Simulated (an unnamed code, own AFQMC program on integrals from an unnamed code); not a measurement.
# SbH3+ (doublet): AFQMC on the coupled-cluster ladder at scale of all distances = 2.402, def2-SVP

Aim: compute SbH3+ (doublet) with auxiliary-field quantum Monte Carlo on the same integrals as coupled cluster, and set the energies side by side.

Program: unnamed code, Gaussian basis, and an in-house AFQMC program on its integrals; all values are calculated. Level of theory: def2-SVP, frozen cores. These are calculated values, not measurements.

To be run: PBE (unrestricted); r2SCAN (unrestricted); PBE0 (unrestricted); B3LYP (unrestricted); wB97M-V (unrestricted); B2PLYP (unrestricted); CCSD(T) on UHF; CCSDT(Q) on UHF; Phaseless AFQMC, CISD trial on UHF; Phaseless AFQMC, single-determinant trial on UHF; Free-projection AFQMC, CISD trial on UHF; Phaseless AFQMC, single-determinant trial on UHF; CCSD(T) on ROHF; Phaseless AFQMC, CISD trial on ROHF; Phaseless AFQMC, single-determinant trial on ROHF; Phaseless AFQMC, single-determinant trial on ROHF.

6 further runs of the same task are left out: 1 for a known fault of the program, 5 that didn't finish. Runs told in other sessions of the task aren't counted.

## (1) The system

The geometry derives from a PBE0/def2-TZVP stationary point (not a proven minimum). All distances are scaled together. No spin-orbit coupling is included. Elements past krypton take def2 core potentials.

4 atoms, charge 1, spin multiplicity 2.

Atoms are counted from 1 here; the program's logs count them from 0.

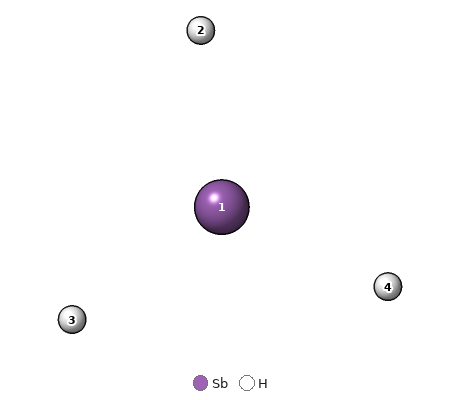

The geometry (antimony purple, hydrogen white); atoms are numbered from 1 in the order of the file.

## (2) PBE (unrestricted)

in.yaml

```yaml
crystal:
  periodic: [false, false, false]
  atoms:
    - {symbol: Sb, position_ang: [0.000087, -0.000038, -0.031140]}
    - {symbol: H, position_ang: [3.812654, 0.032395, 1.264542]}
    - {symbol: H, position_ang: [-1.938294, 3.290997, 1.244509]}
    - {symbol: H, position_ang: [-1.884860, -3.318797, 1.252733]}
basis:
  gaussian: {orbitals: def2-SVP}
total_charge: 1
magnetization: {spin_polarized: true, initial_magnetization: 1}
hamiltonian: {xc: {name: PBE}}
output: {orbitals: {seedname: orbitals}}
```

Launch:

```bash
$ dft run in.yaml --threads 1 --pin off --events-out ev --progress --plain --max-ram 1382MiB
```

What it wrote:

```text
Functional definition: PBE
  name "PBE"
  cite "Perdew, Burke & Ernzerhof, Phys. Rev. Lett. 77, 3865 (1996) doi:10.1103/PhysRevLett.77.3865"
  parent pbe
  parameter kappa = 0.804
  parameter beta = 0.06672455060314922
  exchange = pbe_x(kappa = kappa, mu = beta*pi^2/3)
  correlation = pbe_c(beta = beta)
490 factors; their error is unknown
mean field evaluation 1: about -6545.8715 eV, gradient 3.1e1 eV
mean field evaluation 2: about -6496.8973 eV, gradient 5.4e1 eV
mean field evaluation 4: about -6537.9278 eV, gradient 2.9e1 eV
mean field evaluation 8: about -6568.1639 eV, gradient 1.8e0 eV
mean field evaluation 16: about -6568.2422 eV, gradient 1.3e-5 eV
mean field evaluation 32: about -6568.3344 eV, gradient 4.7e-1 eV
mean field evaluation 64: about -6568.3404 eV, gradient 2.0e-1 eV
mean field evaluation 96: about -6568.2422 eV, gradient 2.2e-2 eV
mean field evaluation 128: about -6568.2695 eV, gradient 2.6e-6 eV
mean field evaluation 160: about -6567.5901 eV, gradient 4.8e0 eV
mean field evaluation 192: about -6567.9337 eV, gradient 3.5e-1 eV
mean field evaluation 224: about -6567.9392 eV, gradient 1.7e-1 eV
mean field evaluation 256: about -6568.1487 eV, gradient 1.8e0 eV
mean field evaluation 288: about -6568.3041 eV, gradient 5.8e-1 eV
mean field -6568.33819028 eV, -241.3819763134 hartree, gradient 2.6e-6 eV, S^2 2.676890; 16 other end points of the search recorded, 0 dependent functions left out
reference -6568.33824172 eV, -241.3819782036 hartree; 13, 12 occupied and 28, 29 virtual orbitals, 490 factors
Total energy: -6568.33824172 eV, -241.3819782036 hartree
```

Wall time 18 s (1 thread of Arm Neoverse V1, shared host).

From the report: ⟨S²⟩ of the determinant 2.677 (pure doublet: 0.75). The determinant of PBE (⟨S²⟩ 2.68) is far from a pure spin state, so its energy mixes those of several spin states; that is harmless only where they are near-degenerate.

## (3) r2SCAN (unrestricted)

Changes to in.yaml since step 2:

```diff
@@ -11,3 +11,2 @@
 magnetization: {spin_polarized: true, initial_magnetization: 1}
-hamiltonian: {xc: {name: PBE}}
-output: {orbitals: {seedname: orbitals}}
+hamiltonian: {xc: {name: r2SCAN}}
```

Launched as before.

What it wrote, cut to the lines that bear on the results:

```text
Functional definition: r2SCAN
  name "r2SCAN"
  cite "Furness, Kaplan, Ning, Perdew & Sun, J. Phys. Chem. Lett. 11, 8208 (2020) doi:10.1021/acs.jpclett.0c02405"
  cite "Furness, Kaplan, Ning, Perdew & Sun, J. Phys. Chem. Lett. 11, 9248 (2020) doi:10.1021/acs.jpclett.0c03077"
  parent r2scan
[...]
490 factors; their error is unknown
[...]
mean field -6570.87785735 eV, -241.4753073565 hartree, gradient 8.5e-6 eV, S^2 2.702310; 18 other end points of the search recorded, 0 dependent functions left out
reference -6570.87787479 eV, -241.4753079977 hartree; 13, 12 occupied and 28, 29 virtual orbitals, 490 factors
Total energy: -6570.87787479 eV, -241.4753079977 hartree
```

Run time: 40 s. Hardware: 1 thread of Arm Neoverse V1, shared host.

From the report: ⟨S²⟩ of the determinant 2.702 (pure doublet: 0.75). The determinant of r2SCAN (⟨S²⟩ 2.70) is far from a pure spin state, so its energy mixes those of several spin states; that is harmless only where they are near-degenerate.

## (4) PBE0 (unrestricted)

Changes to in.yaml since step 3:

```diff
@@ -11,2 +11,3 @@
 magnetization: {spin_polarized: true, initial_magnetization: 1}
-hamiltonian: {xc: {name: r2SCAN}}
+hamiltonian: {xc: {name: PBE0}}
+output: {orbitals: {seedname: orbitals}}
```

The command is unchanged.

What it wrote, cut to the lines that bear on the results:

```text
Functional definition: PBE0
  name "PBE0"
  cite "Adamo & Barone, J. Chem. Phys. 110, 6158 (1999) doi:10.1063/1.478522"
  cite "Perdew, Burke & Ernzerhof, Phys. Rev. Lett. 77, 3865 (1996) doi:10.1103/PhysRevLett.77.3865"
  parent pbe
[...]
490 factors; integrals over basis functions are off by at most 2.6e-4 eV
[...]
mean field -6568.62685398 eV, -241.3925845085 hartree, gradient 2.9e-6 eV, S^2 2.714838; 17 other end points of the search recorded, 0 dependent functions left out
reference -6568.62689481 eV, -241.3925860092 hartree; 13, 12 occupied and 28, 29 virtual orbitals, 490 factors
Total energy: -6568.62689481 eV, -241.3925860092 hartree
```

Wall time 19 s (1 thread of Arm Neoverse V1, shared host).

From the report: ⟨S²⟩ of the determinant 2.715 (pure doublet: 0.75). The determinant of PBE0 (⟨S²⟩ 2.71) is far from a pure spin state, so its energy mixes those of several spin states; that is harmless only where they are near-degenerate.

## (5) B3LYP (unrestricted)

Changes to in.yaml since step 4:

```diff
@@ -11,3 +11,2 @@
 magnetization: {spin_polarized: true, initial_magnetization: 1}
-hamiltonian: {xc: {name: PBE0}}
-output: {orbitals: {seedname: orbitals}}
+hamiltonian: {xc: {name: B3LYP}}
```

Same command.

What it wrote, cut to the lines that bear on the results:

```text
Functional definition: B3LYP
  name "B3LYP"
  cite "Stephens, Devlin, Chabalowski & Frisch, J. Phys. Chem. 98, 11623 (1994) doi:10.1021/j100096a001"
  cite "Becke, Phys. Rev. A 38, 3098 (1988) doi:10.1103/PhysRevA.38.3098"
  cite "Lee, Yang & Parr, Phys. Rev. B 37, 785 (1988) doi:10.1103/PhysRevB.37.785"
  cite "Vosko, Wilk & Nusair, Can. J. Phys. 58, 1200 (1980) doi:10.1139/p80-159"
[...]
490 factors; integrals over basis functions are off by at most 2.6e-4 eV
[...]
mean field -6570.77532666 eV, -241.4715394234 hartree, gradient 6.6e-6 eV, S^2 2.690542; 19 other end points of the search recorded, 0 dependent functions left out
reference -6570.77566602 eV, -241.4715518944 hartree; 13, 12 occupied and 28, 29 virtual orbitals, 490 factors
Total energy: -6570.77566602 eV, -241.4715518944 hartree
```

It took 21 s on 1 thread of Arm Neoverse V1, shared host.

From the report: ⟨S²⟩ of the determinant 2.691 (pure doublet: 0.75). The determinant of B3LYP (⟨S²⟩ 2.69) is far from a pure spin state, so its energy mixes those of several spin states; that is harmless only where they are near-degenerate.

## (6) wB97M-V (unrestricted)

Changes to in.yaml since step 5:

```diff
@@ -11,2 +11,3 @@
 magnetization: {spin_polarized: true, initial_magnetization: 1}
-hamiltonian: {xc: {name: B3LYP}}
+hamiltonian: {xc: {name: wB97M-V}}
+output: {orbitals: {seedname: orbitals}}
```

Launched as before.

What it wrote, cut to the lines that bear on the results:

```text
Functional definition: wB97M-V
  name "wB97M-V"
  cite "Mardirossian & Head-Gordon, J. Chem. Phys. 144, 214110 (2016) doi:10.1063/1.4952647"
  cite "Becke, J. Chem. Phys. 107, 8554 (1997) doi:10.1063/1.475007"
  cite "Vydrov & Van Voorhis, J. Chem. Phys. 133, 244103 (2010) doi:10.1063/1.3521275"
  # Of w^i u^j: cxij and so on, Table III.
[...]
  gx(w, u) = 1 - cx + cx01*u + cx10*w
  gss(w, u) = css00 + css04*u^4 + css10*w + css20*w^2 + css43*w^4*u^3
  gos(w, u) = cos00 + cos10*w + (cos20 + cos21*u)*w^2 + (cos60 + cos61*u)*w^6
[...]
      + integral(e_c_pw_mod_opposite_spin*gos(b97_w_opposite, b97_u_opposite)) + vv10(b, c)
490 factors; integrals over basis functions are off by at most 2.6e-4 eV
135 factors; integrals over basis functions are off by at most 4.7e-5 eV
[...]
mean field -6566.84466731 eV, -241.3270903566 hartree, gradient 1.7e-6 eV, S^2 2.723448; 14 other end points of the search recorded, 0 dependent functions left out
reference -6566.84471288 eV, -241.3270920311 hartree; 13, 12 occupied and 28, 29 virtual orbitals, 490 factors
Total energy: -6566.84471288 eV, -241.3270920311 hartree
```

Run time: 1.7 min. Hardware: 1 thread of Arm Neoverse V1, shared host.

From the report: ⟨S²⟩ of the determinant 2.723 (pure doublet: 0.75). The determinant of wB97M-V (⟨S²⟩ 2.72) is far from a pure spin state, so its energy mixes those of several spin states; that is harmless only where they are near-degenerate.

## (7) B2PLYP (unrestricted)

Changes to in.yaml since step 6:

```diff
@@ -11,3 +11,3 @@
 magnetization: {spin_polarized: true, initial_magnetization: 1}
-hamiltonian: {xc: {name: wB97M-V}}
-output: {orbitals: {seedname: orbitals}}
+hamiltonian: {xc: {name: B2PLYP}}
+correlation: {electrons: outside_noble_gas}
```

Launched as before.

What it wrote, cut to the lines that bear on the results:

```text
Functional definition: B2PLYP
  name "B2PLYP"
  cite "Grimme, J. Chem. Phys. 124, 034108 (2006) doi:10.1063/1.2148954"
  cite "Becke, Phys. Rev. A 38, 3098 (1988) doi:10.1103/PhysRevA.38.3098"
  cite "Lee, Yang & Parr, Phys. Rev. B 37, 785 (1988) doi:10.1103/PhysRevB.37.785"
[...]
490 factors; integrals over basis functions are off by at most 2.6e-4 eV
[...]
mean field -6560.36128529 eV, -241.0888304619 hartree, gradient 1.7e-7 eV, S^2 2.730832; 18 other end points of the search recorded, 0 dependent functions left out
9 core orbitals not correlated: weight in the atoms' cores, before any rotation towards them, 1.000 or more for the frozen orbitals, at most 0.000 for the correlated occupied ones
reference -6560.36151124 eV, -241.0888387652 hartree; 4, 3 occupied and 28, 29 virtual orbitals, 490 factors
second order -1.24417148 eV of doubles, -0.00000000 eV of singles
Total energy: -6560.69743754 eV, -241.1011838290 hartree
```

Run time: 32 s. Hardware: 1 thread of Arm Neoverse V1, shared host.

From the report: ⟨S²⟩ of the determinant 2.731 (pure doublet: 0.75). The determinant of B2PLYP (⟨S²⟩ 2.73) is far from a pure spin state, so its energy mixes those of several spin states; that is harmless only where they are near-degenerate.

## (8) CCSD(T) on UHF

Changes to in.yaml since step 7:

```diff
@@ -11,3 +11,2 @@
 magnetization: {spin_polarized: true, initial_magnetization: 1}
-hamiltonian: {xc: {name: B2PLYP}}
-correlation: {electrons: outside_noble_gas}
+correlation: {method: ccsd_t, electrons: outside_noble_gas, hamiltonian_folder: ham}
```

Launched as before.

What it wrote, cut to the lines that bear on the results:

```text
Functional definition: HF
  name "HF"
  cite "Fock, Z. Phys. 61, 126 (1930) doi:10.1007/BF01340294"
  parent pbe
[...]
490 factors; integrals over basis functions are off by at most 2.6e-4 eV
[...]
mean field -6543.15542915 eV, -240.4565269112 hartree, gradient 5.4e-8 eV, S^2 2.749201; 39 other end points of the search recorded, 0 dependent functions left out
determinant -6543.15542915 eV, -240.4565269112 hartree, with singles and doubles -6544.51376428 eV, -240.5064448066 hartree
determinant -6543.15231252 eV, -240.4564123771 hartree, with singles and doubles -6544.51038227 eV, -240.5063205201 hartree
determinant -6543.15229938 eV, -240.4564118942 hartree, with singles and doubles -6544.51030954 eV, -240.5063178472 hartree
determinant -6543.15221048 eV, -240.4564086273 hartree, with singles and doubles -6544.51031312 eV, -240.5063179788 hartree
[...]
determinant -6542.68608897 eV, -240.4392789778 hartree, with singles and doubles -6544.13416378 eV, -240.4924947455 hartree
determinant -6542.68263343 eV, -240.4391519890 hartree, with singles and doubles -6544.13194271 eV, -240.4924131225 hartree
determinant -6542.66341277 eV, -240.4384456426 hartree, with singles and doubles -6544.11492980 eV, -240.4917879098 hartree
determinant -6532.82135015 eV, -240.0767565128 hartree, with singles and doubles -6542.25145037 eV, -240.4233063037 hartree
9 core orbitals not correlated: weight in the atoms' cores, before any rotation towards them, 1.000 or more for the frozen orbitals, at most 0.000 for the correlated occupied ones
reference -6543.15542915 eV, -240.4565269112 hartree; 4, 3 occupied and 28, 29 virtual orbitals, 490 factors
second order -0.97288809 eV of doubles, -0.00000000 eV of singles
cycle   1  -1.36061075 eV  change    1.2e-7 eV  update   5.4e-6
perturbative correction -0.01452229 eV, -0.0005336842 hartree
Total energy: -6544.53056218 eV, -240.5070621181 hartree
```

Wall time 21 s (1 thread of Arm Neoverse V1, shared host).

From the report: ⟨S²⟩ of the determinant 2.749 (pure doublet: 0.75); correlation -1.3751 eV; T1 0.006; largest double amplitude 0.09. The determinant of CCSD(T) (⟨S²⟩ 2.75) is far from a pure spin state, so its energy mixes those of several spin states; high orders of coupled cluster remove much of that, low ones don't.

This run also writes the integrals to the folder ham.

## (9) CCSDT(Q) on UHF

Changes to in.yaml since step 8:

```diff
@@ -11,2 +11,2 @@
 magnetization: {spin_polarized: true, initial_magnetization: 1}
-correlation: {method: ccsd_t, electrons: outside_noble_gas, hamiltonian_folder: ham}
+correlation: {method: ccsdt_q, electrons: outside_noble_gas}
```

Launched as before.

What it wrote, cut to the lines that bear on the results:

```text
Functional definition: HF
  name "HF"
  cite "Fock, Z. Phys. 61, 126 (1930) doi:10.1007/BF01340294"
  parent pbe
[...]
774 factors; integrals over basis functions are off by at most 8.3e-8 eV
[...]
mean field -6543.15546915 eV, -240.4565283811 hartree, gradient 4.2e-8 eV, S^2 2.749201; 38 other end points of the search recorded, 0 dependent functions left out
determinant -6543.15546915 eV, -240.4565283811 hartree, with singles and doubles -6544.51380482 eV, -240.5064462965 hartree
determinant -6543.15232145 eV, -240.4564127053 hartree, with singles and doubles -6544.51039156 eV, -240.5063208612 hartree
determinant -6543.15230830 eV, -240.4564122222 hartree, with singles and doubles -6544.51031887 eV, -240.5063181900 hartree
determinant -6543.15221947 eV, -240.4564089577 hartree, with singles and doubles -6544.51032249 eV, -240.5063183231 hartree
[...]
determinant -6542.68266670 eV, -240.4391532117 hartree, with singles and doubles -6544.13197927 eV, -240.4924144663 hartree
determinant -6542.66343381 eV, -240.4384464160 hartree, with singles and doubles -6544.11491650 eV, -240.4917874211 hartree
determinant -6532.82140915 eV, -240.0767586808 hartree, with singles and doubles -6542.25146470 eV, -240.4233068305 hartree
9 core orbitals not correlated: weight in the atoms' cores, before any rotation towards them, 1.000 or more for the frozen orbitals, at most 0.000 for the correlated occupied ones
reference -6543.15546915 eV, -240.4565283811 hartree; 4, 3 occupied and 28, 29 virtual orbitals, 774 factors
second order -0.97288916 eV of doubles, -0.00000000 eV of singles
cycle   1  -1.24076896 eV  change   -2.7e-1 eV  update   4.8e-2
[...]
cycle 136  -1.38339430 eV  change    1.0e-8 eV  update   7.0e-7
perturbative correction -0.00094482 eV, -0.0000347214 hartree
Total energy: -6544.53980827 eV, -240.5074019055 hartree
```

It took 53 s on 1 thread of Arm Neoverse V1, shared host.

From the report: ⟨S²⟩ of the determinant 2.749 (pure doublet: 0.75); correlation -1.3843 eV; T1 0.011; largest double amplitude 0.10. The determinant of CCSDT(Q) (⟨S²⟩ 2.75) is far from a pure spin state, so its energy mixes those of several spin states; high orders of coupled cluster remove much of that, low ones don't.

## (10) Phaseless AFQMC, CISD trial on UHF

It reads the integrals that the CCSD(T) run on this determinant wrote.

Launch:

```bash
$ afqmc ham --method phaseless --trial cisd --walkers 60 --populations 1 --least-time 40 --time-step 0.005 --steps-per-block 50 --equilibration-blocks 40 --max-blocks 300 --target-error 0.00064 --factor-cut 1e-05 --start spin_pure --seed 4149 --release-times 0.24,0.51,0.99,1.62,2.4 --release-step 0.03 --release-every 4 --taylor-order 6
```

What it wrote:

```text
orbitals 32  electrons 4 3  factors 171 of 490
reference energy -240.45652691 Eh
CCSD correlation -0.05000160 Eh in 34 cycles, weight of the determinant in the CISD state 0.9537
energy of the start -240.505486 Eh
 block  time / (1/Eh)  mean weight  energy / Eh
     1     0.250  1.0009  -240.505915
     2     0.500  1.0000  -240.506361
     3     0.750  1.0004  -240.506783
     4     1.000  1.0009  -240.507110
     5     1.250  1.0002  -240.507239
     6     1.500  0.9993  -240.507183
     7     1.750  1.0002  -240.507803
     8     2.000  0.9995  -240.508210
     9     2.250  1.0001  -240.507589
    10     2.500  1.0002  -240.507546
    11     2.750  0.9993  -240.507448
    16     4.000  1.0001  -240.507171
    21     5.250  1.0003  -240.507522
    26     6.500  0.9995  -240.507392
    31     7.750  1.0004  -240.509475
    36     9.000  1.0004  -240.508383
    41    10.250  1.0012  -240.507931
    46    11.500  1.0006  -240.508304
    51    12.750  1.0001  -240.508231
    56    14.000  1.0011  -240.507663
    61    15.250  1.0008  -240.507465
    66    16.500  1.0001  -240.507940
    71    17.750  1.0020  -240.507998
    76    19.000  0.9999  -240.507696
    81    20.250  1.0001  -240.507602
    86    21.500  1.0001  -240.507747
    91    22.750  0.9998  -240.507072
    96    24.000  1.0011  -240.507875
   101    25.250  1.0014  -240.507396
   106    26.500  0.9982  -240.506914
   111    27.750  1.0011  -240.507702
   116    29.000  0.9991  -240.507227
   121    30.250  1.0010  -240.506455
   126    31.500  0.9999  -240.506782
   131    32.750  1.0000  -240.507015
   136    34.000  0.9950  -240.506244
   141    35.250  1.0009  -240.506921
   146    36.500  1.0008  -240.508636
   151    37.750  1.0015  -240.508205
   156    39.000  1.0007  -240.507267
   161    40.250  0.9917  -240.508448
   166    41.500  1.0004  -240.507226
   171    42.750  1.0002  -240.507813
   176    44.000  1.0008  -240.506464
   181    45.250  1.0007  -240.507777
   186    46.500  0.9995  -240.507073
   191    47.750  0.9994  -240.506429
   196    49.000  0.9989  -240.507436
blocks merged  error / Eh  count
     1  0.000127  160
     2  0.000126  80
     4  0.000123  40
     8  0.000121  20
    16  0.000095  10
released: time / (1/Eh)  energy / Eh  error  mean overlap
  0.24  -240.507541  0.000152  1.0180
  0.51  -240.507525  0.000163  1.0277
  0.99  -240.507551  0.000142  1.0247
  1.62  -240.507594  0.000132  1.0268
  2.40  -240.507607  0.000162  0.9931
energy -240.507557 +/- 0.000123 Eh
```

Energy -6544.5440 ± 0.0034 eV. Caveats: constraint bias not in the error.

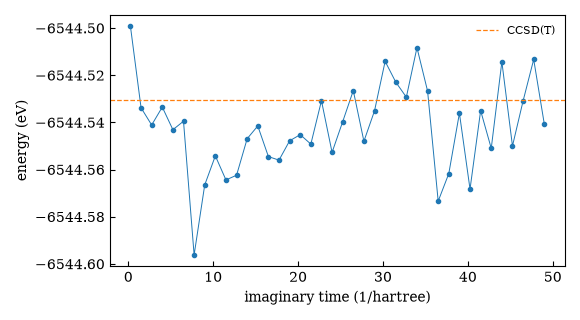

Block energies along the walk.

[end of part 1 of 2]
